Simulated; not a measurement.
**Geometry relaxation, with input and output: Pt (part 1 of 2)**

Pt (4 atoms in the cell), computed with DFT PBE, scalar-relativistic, plane waves, PAW, no spin polarisation.

The structure was made by swapping elements on the sites of another compound; it need not be a known phase. It belongs to a series of runs on one base structure; here: Pd -> Pt on all its sites, cell and atoms relaxed. Figures and captions count atoms from 1; the log counts them from 0 in places.

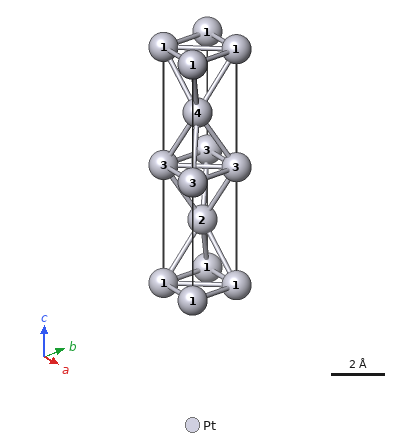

The starting structure (ball-and-stick view of the cell of the calculation, seen slightly off an axis; atoms are numbered from 1 in the order of the input). An atom can appear more than once, as a periodic image.

Input file:
```yaml
crystal:
  lattice:
    - [2.7935831637, 0.0, 0.0]
    - [-1.3967915819, 2.4193139874, 0.0]
    - [0.0, 0.0, 9.2940579039]
  atoms:
    - { symbol: Pt, position: [0.0, 0.0, 0.0] }
    - { symbol: Pt, position: [0.3333333333, 0.6666666667, 0.25] }
    - { symbol: Pt, position: [0.0, 0.0, 0.5] }
    - { symbol: Pt, position: [0.6666666667, 0.3333333333, 0.75] }
basis:
  ecutwfc: 420
kpoints:
  mp_grid: { grid: [18, 18, 6] }
hamiltonian:
  xc: pbe
scf:
  occupations: { method: gaussian, width: 0.1 }
output:
  forces: true
  stress: true
  eigenvalues: true
relax:
  adjacent_minimum: "off"
  f_tol: 0.01
  max_steps: 60
  cell: { stress_tol: 0.1 }
```

Hardware: 1 thread of Arm Neoverse N1, 16 GiB of memory available, shared host.

Run as:
```bash
dft run input.yaml --threads 1 --pin off --max-ram 2560MiB --backend cpu --events-out ev --progress --plain --runs-dir out
```

The program's output:
```
Engine: dft, aarch64-unknown-linux-gnu
Pseudopotentials: kind: paw
Pseudopotential: Pt, paw, valence charge 18, recommended cutoff 420 eV (normal), Pt.paw
Functional definition: PBE
  parameter kappa = 0.804
  parameter beta = 0.06672455060314922
  exchange = pbe_x(kappa = kappa, mu = beta*pi^2/3)
  correlation = pbe_c(beta = beta)
Crystal: 4 atoms, lattice volume = 62.814 Å³
Basis set: ecut = 420 eV, 1267 PW (Γ), exchange–correlation on 40×40×128 points (8 copies of the dense FFT grid, shifted against one another)
Bands: 44, of which v1, the nominal top of the filled ones, is band 36 counted from 1 (35 counted from 0)
Symmetry: 24 space group operations
Space group: P63/mmc (ITA 194), of the structure as read, at distance tolerance 4.0e-5 Å
k-points: 148 of 1944
Non-local potential: Pt, projectors of the file, l = 0: 3, l = 1: 2, l = 2: 2, l = 3: 1
PAW form: soft (Blöchl's): semilocal exchange-correlation on the pseudo side does not see the compensation charge
PAW one-centre angular grid: Pt, 590 points (default); XC on 64 Gauss nodes
Initial density: superposition of atomic densities (neutral atoms: chi_scale 0, normalization atom), corrected by the library's trained network
Initial wavefunctions: pseudopotential atomic-orbital guess
Functional: x = pbe(κ = 0.804, μ = 0.2195149727645171), c = pbe(β = 0.06672455060314922)
SCF iter   1: F=—  HF=-50091.949247 eV  |F-HF|=—  |Δ(HF+E_count)|=         —  Δρ=6.18e-3  dr2=1.09e-2  ethr=1.77e-3  ⟨swp⟩=5.9  Hψ=22450  notcnv=0  defer=49
preconditioner: auto → Kerker (q_TF=auto, 2.791 Å⁻¹)  [metal: Δε(μ)=0.005 eV  Ē_g=9.074 eV  σ=0.100 eV  W_gap=0.03  n_scr=26 (ndim 8)  ℏωp=29.6 eV  f_vac=0.000  D(μ)=7.85/eV (n_scr^D=110)]
SCF iter   2: F=—  HF=-50091.952559 eV  |F-HF|=—  |Δ(HF+E_count)|=   3.31e-3  Δρ=3.20e-3  dr2=3.14e-3  ethr=1.52e-5  ⟨swp⟩=1.9  Hψ=9392  notcnv=0  defer=52
SCF iter   3: F=—  HF=-50091.953197 eV  |F-HF|=—  |Δ(HF+E_count)|=   6.38e-4  Δρ=3.70e-4  dr2=8.14e-5  ethr=4.36e-6  ⟨swp⟩=2.0  Hψ=9041  notcnv=0  defer=52
SCF iter   4: F=—  HF=-50091.953177 eV  |F-HF|=—  |Δ(HF+E_count)|=   1.98e-5  Δρ=7.96e-5  dr2=7.20e-6  ethr=1.13e-7  ⟨swp⟩=1.5  Hψ=7340  notcnv=0  defer=52
SCF iter   5: F=—  HF=-50091.953177 eV  |F-HF|=—  |Δ(HF+E_count)|=   5.87e-7  Δρ=2.27e-5  dr2=4.23e-7  ethr=1.00e-8  ⟨swp⟩=1.0  Hψ=6240  notcnv=0  defer=52
SCF iter   6: F=-50091.953177 eV  HF=-50091.953177 eV  |F-HF|=1.11e-9  |Δ(HF+E_count)|=   3.26e-9  Δρ=4.15e-6  dr2=8.01e-9  ethr=1.39e-10  ⟨swp⟩=7.9  Hψ=24468  notcnv=0
SCF 1 converged in 6 iterations: F = -50091.953177 eV  dr2 = 8.01e-9
  greatest PAW one-centre occupation: 1.000 electrons in one spin orbital (limit 2), on the Pt atom at site 3 (counted from 0), in its partial waves of l = 0
relax step   1: F+E_penalty+E_count = -50091.95317685 eV  Δ(F+E_penalty+E_count) = +0.000e0 eV  max|allowed force component| = 9.252e-18 eV/Å  Δτ_max = 0.0000 Å  P = -0.313 GPa  Ω = 62.814 Å³  (6 SCF iters, dr2 threshold 1.00e-7 eV, accepted)
Crystal: 4 atoms, lattice volume = 62.598 Å³
Basis set: ecut = 420 eV, 1219 PW (Γ), exchange–correlation on 40×40×128 points (8 copies of the dense FFT grid, shifted against one another)
Initial density: handed on by an earlier stage of this run
Initial wavefunctions: those handed on with the density
iter 1 solved again at ethr=1.73e-6 eV; its pass at ethr=3.10e-3 eV (dr2=1.24e-3 eV) is discarded
SCF iter   1: F=—  HF=-50091.955656 eV  |F-HF|=—  |Δ(HF+E_count)|=         —  Δρ=2.66e-3  dr2=1.27e-3  ethr=1.73e-6  ⟨swp⟩=2.1  Hψ=31042  notcnv=0
preconditioner: auto → Kerker (q_TF=auto, 2.793 Å⁻¹)  [metal: Δε(μ)=0.003 eV  Ē_g=9.116 eV  σ=0.100 eV  W_gap=0.02  n_scr=26 (ndim 8)  ℏωp=29.7 eV  f_vac=0.000  D(μ)=7.54/eV (n_scr^D=96)]
SCF iter   2: F=—  HF=-50091.955387 eV  |F-HF|=—  |Δ(HF+E_count)|=   2.69e-4  Δρ=1.21e-3  dr2=2.56e-4  ethr=1.73e-6  ⟨swp⟩=1.0  Hψ=6512  notcnv=0
SCF iter   3: F=—  HF=-50091.955299 eV  |F-HF|=—  |Δ(HF+E_count)|=   8.82e-5  Δρ=1.42e-4  dr2=3.62e-6  ethr=3.56e-7  ⟨swp⟩=2.0  Hψ=11212  notcnv=0
iter 4 did not close the SCF: its close was put off for the readings that it lacked (scf_convergence_deferred on its scf_iter line)
SCF iter   4: F=-50091.955300 eV  HF=-50091.955300 eV  |F-HF|=5.30e-8  |Δ(HF+E_count)|=   9.63e-7  Δρ=2.03e-5  dr2=1.63e-7  ethr=5.03e-9  ⟨swp⟩=2.2  Hψ=11608  notcnv=0
iter 5 did not close the SCF: its close was put off for the readings that it lacked (scf_convergence_deferred on its scf_iter line)
SCF iter   5: F=-50091.955300 eV  HF=-50091.955300 eV  |F-HF|=9.38e-9  |Δ(HF+E_count)|=   6.73e-9  Δρ=4.49e-6  dr2=1.54e-8  ethr=2.26e-10  ⟨swp⟩=2.0  Hψ=10687  notcnv=0
SCF iter   6: F=-50091.955300 eV  HF=-50091.955300 eV  |F-HF|=5.82e-11  |Δ(HF+E_count)|=   2.46e-9  Δρ=8.86e-7  dr2=3.45e-10  ethr=2.14e-11  ⟨swp⟩=1.7  Hψ=16104  notcnv=0
SCF 2 converged in 6 iterations: F = -50091.955300 eV  dr2 = 3.45e-10
relax step   2: F+E_penalty+E_count = -50091.95529990 eV  Δ(F+E_penalty+E_count) = -2.123e-3 eV  max|allowed force component| = 6.476e-17 eV/Å  Δτ_max = 0.0000 Å  P = +0.610 GPa  Ω = 62.598 Å³  energy of the carried Pulay correction = +1.108e-4 eV  (6 SCF iters, dr2 threshold 4.00e-7 eV, accepted)
Crystal: 4 atoms, lattice volume = 62.866 Å³
iter 1 solved again at ethr=5.25e-7 eV; its pass at ethr=3.10e-3 eV (dr2=3.78e-4 eV) is discarded
SCF iter   1: F=—  HF=-50091.955437 eV  |F-HF|=—  |Δ(HF+E_count)|=         —  Δρ=9.77e-4  dr2=2.01e-4  ethr=5.25e-7  ⟨swp⟩=2.3  Hψ=26949  notcnv=0
preconditioner: auto → Kerker (q_TF=auto, 2.791 Å⁻¹)  [metal: Δε(μ)=0.006 eV  Ē_g=9.079 eV  σ=0.100 eV  W_gap=0.03  n_scr=26 (ndim 8)  ℏωp=29.6 eV  f_vac=0.000  D(μ)=7.52/eV (n_scr^D=96)]
SCF iter   2: F=—  HF=-50091.955364 eV  |F-HF|=—  |Δ(HF+E_count)|=   7.32e-5  Δρ=4.59e-4  dr2=4.54e-5  ethr=2.79e-7  ⟨swp⟩=1.0  Hψ=6512  notcnv=0
SCF iter   3: F=—  HF=-50091.955354 eV  |F-HF|=—  |Δ(HF+E_count)|=   9.42e-6  Δρ=6.28e-5  dr2=1.57e-6  ethr=6.30e-8  ⟨swp⟩=1.4  Hψ=7644  notcnv=0
iter 4 did not close the SCF: its close was put off for the readings that it lacked (scf_convergence_deferred on its scf_iter line)
SCF iter   4: F=-50091.955354 eV  HF=-50091.955354 eV  |F-HF|=2.36e-9  |Δ(HF+E_count)|=   8.62e-8  Δρ=1.20e-5  dr2=5.64e-8  ethr=2.18e-9  ⟨swp⟩=2.1  Hψ=9357  notcnv=0
iter 5 did not close the SCF: its close was put off for the readings that it lacked (scf_convergence_deferred on its scf_iter line)
SCF iter   5: F=-50091.955354 eV  HF=-50091.955354 eV  |F-HF|=1.40e-9  |Δ(HF+E_count)|=   4.45e-9  Δρ=3.41e-6  dr2=6.45e-9  ethr=7.83e-11  ⟨swp⟩=1.8  Hψ=9213  notcnv=0
SCF iter   6: F=-50091.955354 eV  HF=-50091.955354 eV  |F-HF|=1.60e-10  |Δ(HF+E_count)|=  6.04e-10  Δρ=7.21e-7  dr2=3.70e-10  ethr=8.95e-12  ⟨swp⟩=1.2  Hψ=15601  notcnv=0
SCF 3 converged in 6 iterations: F = -50091.955354 eV  dr2 = 3.70e-10
relax step   3: F+E_penalty+E_count = -50091.95535437 eV  Δ(F+E_penalty+E_count) = -5.447e-5 eV  max|allowed force component| = 2.313e-17 eV/Å  Δτ_max = 0.0000 Å  P = -0.400 GPa  Ω = 62.866 Å³  energy of the carried Pulay correction = -4.295e-7 eV  (6 SCF iters, dr2 threshold 4.00e-7 eV, accepted)
Crystal: 4 atoms, lattice volume = 62.759 Å³
iter 1 solved again at ethr=1.38e-7 eV; its pass at ethr=3.10e-3 eV (dr2=9.93e-5 eV) is discarded
SCF iter   1: F=—  HF=-50091.955633 eV  |F-HF|=—  |Δ(HF+E_count)|=         —  Δρ=4.78e-4  dr2=4.56e-5  ethr=1.38e-7  ⟨swp⟩=2.5  Hψ=26080  notcnv=0
preconditioner: auto → Kerker (q_TF=auto, 2.791 Å⁻¹)  [metal: Δε(μ)=0.004 eV  Ē_g=9.092 eV  σ=0.100 eV  W_gap=0.02  n_scr=26 (ndim 8)  ℏωp=29.6 eV  f_vac=0.000  D(μ)=7.61/eV (n_scr^D=96)]
SCF iter   2: F=—  HF=-50091.955590 eV  |F-HF|=—  |Δ(HF+E_count)|=   4.30e-5  Δρ=2.21e-4  dr2=9.85e-6  ethr=6.34e-8  ⟨swp⟩=1.0  Hψ=6512  notcnv=0
iter 3 did not close the SCF: its close was put off for the readings that it lacked (scf_convergence_deferred on its scf_iter line)
SCF iter   3: F=-50091.955587 eV  HF=-50091.955587 eV  |F-HF|=6.43e-8  |Δ(HF+E_count)|=   2.11e-6  Δρ=2.95e-5  dr2=3.12e-7  ethr=1.37e-8  ⟨swp⟩=1.4  Hψ=7598  notcnv=0
iter 4 did not close the SCF: its close was put off for the readings that it lacked (scf_convergence_deferred on its scf_iter line)
SCF iter   4: F=-50091.955587 eV  HF=-50091.955587 eV  |F-HF|=9.02e-10  |Δ(HF+E_count)|=   1.03e-8  Δρ=5.38e-6  dr2=1.13e-8  ethr=4.34e-10  ⟨swp⟩=2.2  Hψ=9720  notcnv=0
iter 5 did not close the SCF: its close was put off for the readings that it lacked (scf_convergence_deferred on its scf_iter line)
SCF iter   5: F=-50091.955587 eV  HF=-50091.955587 eV  |F-HF|=3.86e-10  |Δ(HF+E_count)|=  5.97e-10  Δρ=1.54e-6  dr2=1.38e-9  ethr=1.57e-11  ⟨swp⟩=1.8  Hψ=9820  notcnv=0
SCF iter   6: F=-50091.955587 eV  HF=-50091.955587 eV  |F-HF|=4.37e-11  |Δ(HF+E_count)|=  8.73e-11  Δρ=3.35e-7  dr2=8.12e-11  ethr=1.91e-12  ⟨swp⟩=1.0  Hψ=14793  notcnv=0
SCF 4 converged in 6 iterations: F = -50091.955587 eV  dr2 = 8.12e-11
relax step   4: F+E_penalty+E_count = -50091.95558745 eV  Δ(F+E_penalty+E_count) = -2.331e-4 eV  max|allowed force component| = 5.320e-17 eV/Å  Δτ_max = 0.0000 Å  P = -0.005 GPa  Ω = 62.759 Å³  energy of the carried Pulay correction = +4.330e-5 eV  (6 SCF iters, dr2 threshold 4.00e-7 eV, accepted)
Initial wavefunctions: pseudopotential atomic-orbital guess (no wavefunctions were taken with the density)
iter 1 solved again at ethr=1.78e-8 eV; its pass at ethr=3.10e-3 eV (dr2=1.28e-5 eV) is discarded
SCF iter   1: F=—  HF=-50091.955574 eV  |F-HF|=—  |Δ(HF+E_count)|=         —  Δρ=3.47e-5  dr2=4.61e-8  ethr=1.78e-8  ⟨swp⟩=3.7  Hψ=39416  notcnv=0
preconditioner: auto → Kerker (q_TF=auto, 2.791 Å⁻¹)  [metal: Δε(μ)=0.004 eV  Ē_g=9.092 eV  σ=0.100 eV  W_gap=0.02  n_scr=26 (ndim 8)  ℏωp=29.6 eV  f_vac=0.000  D(μ)=7.59/eV (n_scr^D=96)]
SCF iter   2: F=—  HF=-50091.955540 eV  |F-HF|=—  |Δ(HF+E_count)|=   3.46e-5  Δρ=1.71e-5  dr2=8.46e-9  ethr=6.41e-11  ⟨swp⟩=2.3  Hψ=11283  notcnv=0
SCF iter   3: F=—  HF=-50091.955540 eV  |F-HF|=—  |Δ(HF+E_count)|=   3.87e-7  Δρ=2.63e-6  dr2=5.19e-10  ethr=1.18e-11  ⟨swp⟩=2.4  Hψ=10412  notcnv=0
iter 4 did not close the SCF: its close was put off for the readings that it lacked (scf_convergence_deferred on its scf_iter line)
SCF iter   4: F=-50091.955540 eV  HF=-50091.955540 eV  |F-HF|=7.28e-12  |Δ(HF+E_count)|=   7.57e-9  Δρ=1.29e-7  dr2=2.76e-12  ethr=1.00e-12  ⟨swp⟩=2.6  Hψ=9815  notcnv=0
iter 5 did not close the SCF: its close was put off for the readings that it lacked (scf_convergence_deferred on its scf_iter line)
SCF iter   5: F=-50091.955540 eV  HF=-50091.955540 eV  |F-HF|=2.91e-11  |Δ(HF+E_count)|=  1.46e-11  Δρ=3.49e-8  dr2=4.43e-13  ethr=1.00e-12  ⟨swp⟩=1.0  Hψ=6512  notcnv=0
iter 6 did not close the SCF: its close was put off for the readings that it lacked (scf_convergence_deferred on its scf_iter line)
SCF iter   6: F=-50091.955540 eV  HF=-50091.955540 eV  |F-HF|=2.18e-11  |Δ(HF+E_count)|=  1.46e-11  Δρ=7.21e-9  dr2=4.43e-14  ethr=1.00e-12  ⟨swp⟩=1.0  Hψ=6512  notcnv=0
iter 7 did not close the SCF: its close was put off for the readings that it lacked (scf_convergence_deferred on its scf_iter line)
SCF iter   7: F=-50091.955540 eV  HF=-50091.955540 eV  |F-HF|=7.28e-12  |Δ(HF+E_count)|=  7.28e-12  Δρ=1.44e-9  dr2=2.80e-15  ethr=1.00e-12  ⟨swp⟩=1.0  Hψ=6512  notcnv=0
SCF iter   8: F=-50091.955540 eV  HF=-50091.955540 eV  |F-HF|=2.18e-11  |Δ(HF+E_count)|=    0.00e0  Δρ=4.94e-10  dr2=7.65e-17  ethr=1.00e-12  ⟨swp⟩=1.0  Hψ=13636  notcnv=0
SCF 5 converged in 8 iterations: F = -50091.955540 eV  dr2 = 7.65e-17
relax step   5: F+E_penalty+E_count = -50091.95554004 eV  Δ(F+E_penalty+E_count) = +4.741e-5 eV  max|allowed force component| = 6.476e-17 eV/Å  Δτ_max = 0.0000 Å  P = -0.005 GPa  Ω = 62.759 Å³  stress off target by 8.20e-3 GPa  SCF on the basis re-selected at this cell (its energy is not comparable with the rows above)  (8 SCF iters)
```

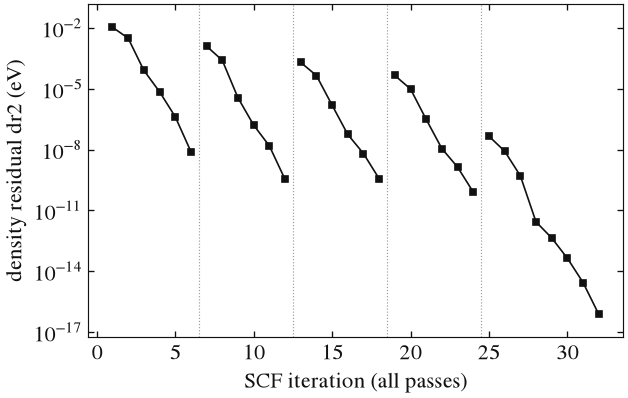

Convergence of the self-consistent field: density residual dr2 against the SCF iteration. The dotted lines part the SCF passes of the relaxation: geometry steps, rejected trials and re-solves on a re-selected basis. The 5 passes take 6 to 8 iterations each, 32 in all.

Cost: the PBE cell relaxation behind this (4 atoms in its input) needed 2.8 min (wall time) on one thread of Arm Neoverse N1. The machine was shared, so the time is rough. The program was a development build.
